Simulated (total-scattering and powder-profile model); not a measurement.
# Thermal motion in the pair distribution function of Mo₅As₄

Mo₅As₄ in the tetragonal space group I4/m, a = 9.628 Å and c = 3.294 Å (computed by DFT). G(r) was computed for neutrons from the same positions with three strengths of thermal motion, and cut at Q = 30 Å⁻¹.

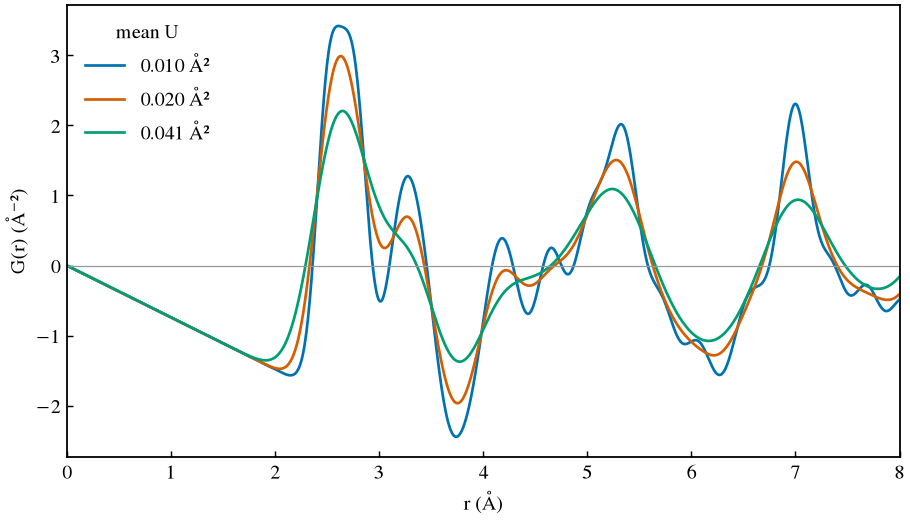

The highest peak shown, at 2.61 Å, sinks from 3.4 to 2.2 Å⁻² as the mean square displacement of the atoms (along one direction) goes from 0.010 to 0.041 Å². A pair's distance spreads by the displacements of both atoms, so its peak has the variance Uᵢ + Uⱼ; the number of pairs, and with it the area, stays. The model lets near neighbours move partly together, which keeps the first peaks sharper than the far ones. The run says nothing on whether this crystal structure is the stable one.
